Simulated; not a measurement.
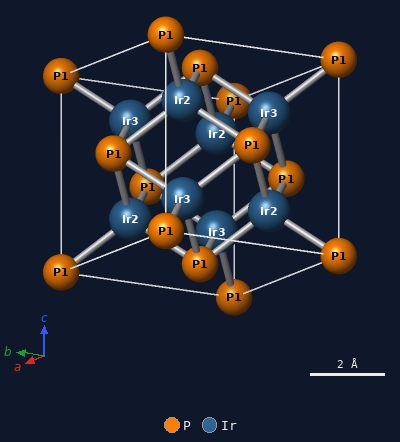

The input geometry (ball-and-stick view of the cell 4 times as large as that of the calculation, set on its symmetry axes, seen at an oblique angle; atoms are numbered from 1 in the order of the input). Near neighbours in the crystal (not all of them lie inside the picture): P has 8 Ir at 2.39 Å; Ir has 4 P at 2.39 Å.

# Single-point calculation of Ir2P

Ir2P (Fm-3m, 3 atoms in the cell), computed with DFT PBEsol, scalar-relativistic, plane waves, PAW, no spin polarisation.

The structure derives from an entry of the Crystallography Open Database. It belongs to a series of runs on one base structure; here: volume 13.957 Å³/atom. Figures and captions count atoms from 1; the log counts them from 0 in places.

The input:
```yaml
crystal:
  lattice:
    - [0.0, 2.7560727555, 2.7560727555]
    - [2.7560727555, 0.0, 2.7560727555]
    - [2.7560727555, 2.7560727555, 0.0]
  atoms:
    - { symbol: P, position: [0.0, 0.0, 0.0] }
    - { symbol: Ir, position: [0.25, 0.25, 0.25] }
    - { symbol: Ir, position: [0.75, 0.75, 0.75] }
basis:
  ecutwfc: 420
  ecutrho_ratio: 4
kpoints:
  mp_grid: { grid: [10, 10, 10] }
hamiltonian:
  xc: pbesol
scf:
  occupations: { method: gaussian, width: 0.05 }
output:
  forces: true
  stress: true
  eigenvalues: true
```

Machine: 8 threads of Arm Neoverse V1, 24 GiB of memory available, shared host.

Launch command:
```bash
dft run input.yaml --threads 8 --pin off --max-ram 15360MiB --backend cpu --events-out ev --progress --plain --runs-dir out
```

Log:
```
Engine: dft, aarch64-unknown-linux-gnu
Pseudopotentials: kind: paw
Pseudopotential: P, paw, valence charge 5, recommended cutoff 420 eV (normal), P.paw
Pseudopotential: Ir, paw, valence charge 17, recommended cutoff 420 eV (normal), Ir.paw
Functional definition: PBEsol
  exchange = pbesol_x
  correlation = pbesol_c
Crystal: 3 atoms, lattice volume = 41.870 Å³
Basis set: ecut = 420 eV, 869 PW (Γ), exchange–correlation on 54×54×54 points (8 copies of the dense FFT grid, shifted against one another)
Bands: 24, of which v1, the nominal top of the filled ones, is band 20 counted from 1 (19 counted from 0)
Symmetry: 48 space group operations
Space group: Fm-3m (ITA 225), of the structure as read, at distance tolerance 3.5e-5 Å
k-points: 47 of 1000
Non-local potential: P, projectors of the file, l = 0: 2, l = 1: 2, l = 2: 2
Non-local potential: Ir, projectors of the file, l = 0: 3, l = 1: 2, l = 2: 2, l = 3: 1
PAW form: soft (Blöchl's): semilocal exchange-correlation on the pseudo side does not see the compensation charge
PAW frozen core: P, regenerated for the run's functional, and the local potential with it (the file was generated under x = pbe(κ = 0.804, μ = 0.2195149727645171), c = pbe(β = 0.06672455060314922))
PAW frozen core: Ir, regenerated for the run's functional, and the local potential with it (the file was generated under x = pbe(κ = 0.804, μ = 0.2195149727645171), c = pbe(β = 0.06672455060314922))
PAW one-centre angular grid: P, 110 points (default); XC on 64 Gauss nodes
PAW one-centre angular grid: Ir, 590 points (default); XC on 64 Gauss nodes
Initial density: superposition of atomic densities (neutral atoms: chi_scale 0, normalization atom), corrected by the library's trained network
Initial wavefunctions: pseudopotential atomic-orbital guess
Functional: x = pbesol(κ = 0.804, μ = 0.12345679012345678), c = pbesol(β = 0.046)
SCF iter   1: F=—  HF=-24339.418626 eV  |F-HF|=—  |Δ(HF+E_count)|=         —  Δρ=4.41e-3  dr2=4.02e-3  ethr=1.77e-3  ⟨swp⟩=5.7  Hψ=4902  notcnv=0
preconditioner: auto → none  [insulator: Δε(μ)=0.119 eV  Ē_g=8.713 eV  σ=0.050 eV  W_gap=0.90  n_scr=14 (ndim 8)  ℏωp=27.5 eV  f_vac=0.002  D(μ)=0.18/eV (n_scr^D=0)  ε∞_Penn≈11.0]
SCF iter   2: F=—  HF=-24339.417944 eV  |F-HF|=—  |Δ(HF+E_count)|=   6.83e-4  Δρ=2.02e-3  dr2=3.77e-4  ethr=1.03e-5  ⟨swp⟩=2.1  Hψ=2076  notcnv=0
SCF iter   3: F=—  HF=-24339.417995 eV  |F-HF|=—  |Δ(HF+E_count)|=   5.20e-5  Δρ=5.14e-4  dr2=2.43e-5  ethr=9.67e-7  ⟨swp⟩=2.3  Hψ=1754  notcnv=0
SCF iter   4: F=—  HF=-24339.418002 eV  |F-HF|=—  |Δ(HF+E_count)|=   6.80e-6  Δρ=6.12e-5  dr2=7.97e-7  ethr=6.23e-8  ⟨swp⟩=2.4  Hψ=1749  notcnv=0
iter 5 did not close the SCF: its close was put off for the readings that it lacked (scf_convergence_deferred on its scf_iter line)
SCF iter   5: F=-24339.418002 eV  HF=-24339.418002 eV  |F-HF|=1.40e-8  |Δ(HF+E_count)|=   1.42e-8  Δρ=1.29e-5  dr2=1.67e-8  ethr=2.04e-9  ⟨swp⟩=2.7  Hψ=1923  notcnv=0
SCF iter   6: F=-24339.418002 eV  HF=-24339.418002 eV  |F-HF|=2.18e-11  |Δ(HF+E_count)|=   1.54e-8  Δρ=8.17e-7  dr2=1.46e-10  ethr=4.29e-11  ⟨swp⟩=3.5  Hψ=4043  notcnv=0
SCF 1 converged in 6 iterations: F = -24339.418002 eV  dr2 = 1.46e-10
  greatest PAW one-centre occupation: 1.000 electrons in one spin orbital (limit 2), on the Ir atom at site 2 (counted from 0), in its partial waves of l = 0
SCF converged after 6 iterations
Free energy (F): -24339.418002 eV
Harris-Foulkes:  -24339.418002 eV  (|F-HF|=2.18e-11)
Internal energy: -24339.417786 eV  (E = F + TS)
E sigma→0 (E₀):  -24339.417894 eV
Entropy (-TS):   -0.000216 eV (-0.072 meV/atom)
Fermi energy:    20.914014 eV
--- Per-component energies (eV) ---
  E_band       = -253.519539
  E_kinetic    = 1331.878463
  E_local      = -2844.271784  (includes V_loc(G=0)·N_el)
  E_nonlocal   = 184.026251
  E_hartree    = 1109.790326
  E_xc         = -598.699438
  E_vxc        = -666.300275  (∫ρ·V_xc dr)
  E_paw        = -18732.721703  (= ΣΔE_a)
  E_vpaw       = -478.432396  (= ΣTr[D̂ρ^β])
  E_aug_tail   = 0.000124  (compensation charges beyond the density's cutoff)
  E_ewald      = -4789.996691
  E_core_change = 0.576666  (= ΣΔE_core)
  E_smearing   = -0.000216  (= −TS)
  E_closure    = -0.000000  (closes the sum)
  Σ components = -24339.418002   (vs F -24339.418002, Δ=0.00e0)
--- Forces (eV/Å), atoms counted from 1 ---
  atom   1  P     -0.00000000     0.00000000     0.00000000
  atom   2  Ir    -0.00000000    -0.00000000    -0.00000000
  atom   3  Ir    -0.00000000     0.00000000    -0.00000000
  max |Σ_I F_I| component: 6.48e-17 eV/Å
--- Stress (GPa, compression-positive) ---
        3.508794       0.000000      -0.000000
       -0.000000       3.508794       0.000000
        0.000000       0.000000       3.508794
  P = ⅓ Tr σ = 3.5088 GPa (35.088 kbar)
--- Band table (eV; the first three rows and the last of 47) ---
  k-point 0: bands = ["-71.3143", "-71.2591", "-28.3682", "-28.3682", "-28.3682", "-28.0710", "-28.0710", "-28.0710", "6.2981", "13.1826", "13.1826", "13.1826", "14.8274", "14.8274", "20.3585", "20.3585", "20.3585", "21.3198", "22.5790", "22.5790", "25.4039", "25.4039", "25.4039", "25.8939"]
  k-point 1: bands = ["-71.3129", "-71.2605", "-28.3622", "-28.3613", "-28.3613", "-28.0798", "-28.0786", "-28.0786", "6.4294", "13.1296", "13.2698", "13.2698", "14.9420", "14.9420", "20.0781", "20.1804", "20.1804", "21.6516", "22.0423", "22.0423", "24.3679", "25.2960", "25.2960", "26.0927"]
  k-point 2: bands = ["-71.3090", "-71.2644", "-28.3444", "-28.3412", "-28.3412", "-28.1049", "-28.1007", "-28.1007", "6.7937", "13.0255", "13.5173", "13.5173", "15.2825", "15.2825", "19.3983", "19.6718", "19.6718", "20.9919", "20.9919", "22.2644", "22.6642", "25.2922", "25.2922", "26.5211"]
  k-point 46: bands = ["-71.2895", "-71.2838", "-28.4431", "-28.4271", "-28.2841", "-28.1686", "-28.0263", "-28.0155", "8.3832", "12.7536", "13.7202", "15.2279", "16.3065", "16.5484", "16.7041", "18.2320", "18.5601", "18.9752", "19.5376", "20.0275", "22.7578", "22.7738", "27.6882", "28.4927"]
```

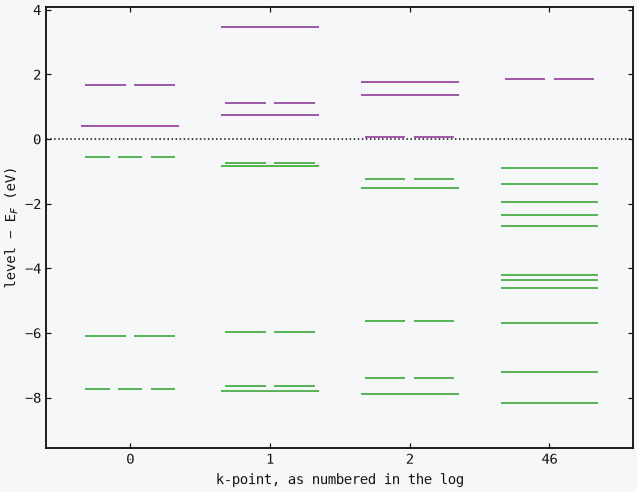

Kohn–Sham levels near the Fermi level (dotted) at the few k-points that the log prints; levels within 0.02 eV of each other stand side by side. The system is metallic on the full mesh.

Key numbers:

| quantity | value |
| --- | --- |
| outcome | converged |
| space group (tolerance 0.01 Å) | Fm-3m (225) |
| electrons treated | 39 |
| free energy | −24339.4180 eV |
| Fermi energy | 20.914 eV |
| gap on the k-point mesh | none (metallic) |
| pressure | 3.51 GPa |
| largest force (length of the vector) | under 0.001 eV/Å |
| wall time | 0.59 s (CPU time 2.8 s) |
| peak memory | 0.38 GiB |

Remarks:

Spin–orbit coupling is left out, which matters for Ir.
